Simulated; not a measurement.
# Counting the atoms in a cell of AlFe₃

AlFe₃ in the cubic space group Fm3̄m, with a = 5.609 Å. Cell and atoms were relaxed with PBEsol with D3(BJ) dispersion.

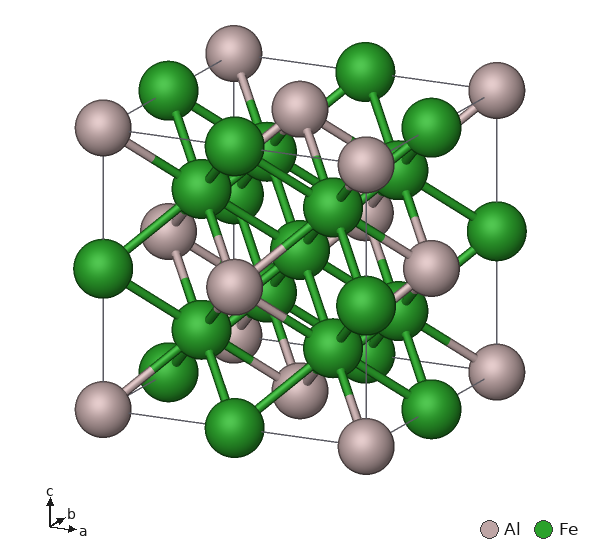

The picture shows more atoms than one cell owns: a corner is shared by eight cells, an edge by four and a face by two. That gives:

| element | place | drawn | share of each | atoms |
| --- | --- | --- | --- | --- |
| Al | at a corner | 8 | 1/8 | 1 |
| Al | on a face | 6 | 1/2 | 3 |
| Fe | on an edge | 12 | 1/4 | 3 |
| Fe | inside | 9 | 1 | 9 |

So the cell holds 4 Al and 12 Fe, which is four formula units of AlFe₃.

Its volume is 176.42 Å³ and the atoms in it weigh 778.07 u, so the density is 778.07 × 1.6605 / 176.42 = 7.32 g/cm³.

Whether AlFe₃ takes this structure at room conditions isn't tested here.

Cost of the run (cell relaxation, PBEsol+D3(BJ), spin-polarised, AlFe3, 4 atoms, k-mesh 10×10×10, cutoff 420 eV): 39 s of wall time on 2 threads of Intel Xeon at 2.30GHz, shared host.
